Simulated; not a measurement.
# CsBr: the best doping with electrons

CsBr in the cubic space group Pm3̄m; a = 4.286 Å, at 600 K. Bands from Quantum ESPRESSO (LDA, 16 × 16 × 16 k-points) were interpolated to a fine mesh. The curves assume rigid bands and one relaxation time τ for all carriers.

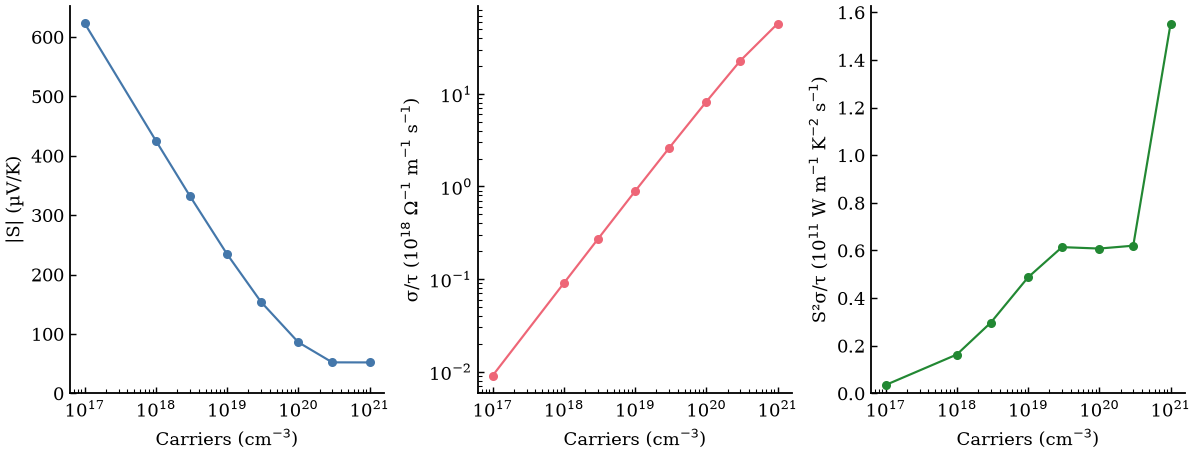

|S| falls with doping while the conductivity rises, so their combination S²σ has a best doping. Here S²σ/τ still rises at 10²¹ cm⁻³, the heaviest doping shown, where |S| is 52 µV/K. To turn this into a power factor one needs τ, which these bands don't give: with τ = 10 fs it would be 16 µW cm⁻¹ K⁻². A crystal with so wide a gap can hardly be doped like this; the curves show what its bands alone would give. Spin–orbit coupling is left out.

Unless a measurement is named, the values are calculated.

Measured cost of this study's runs, whether or not they are used above (Quantum ESPRESSO's pw.x, LDA, CsBr, 2 atoms, cutoff 48 Ry), all on 4 MPI ranks of Intel Xeon Platinum 8259CL at 2.50GHz (Skylake/Cascade Lake), shared host:

| run | k-mesh | dense mesh | wall time |
| --- | --- | --- | --- |
| SCF | 4×4×4 | – | 5.6 s |
| SCF | 6×6×6 | – | 8.7 s |
| states at fixed density | 16×16×16 | 16×16×16 | 59 s |
| bands at fixed density | – | – | 73 s |

Each time is that of one step. Some steps read the files of earlier runs, which need not all be listed here.

[This study's Quantum ESPRESSO runs used version 7.5.]
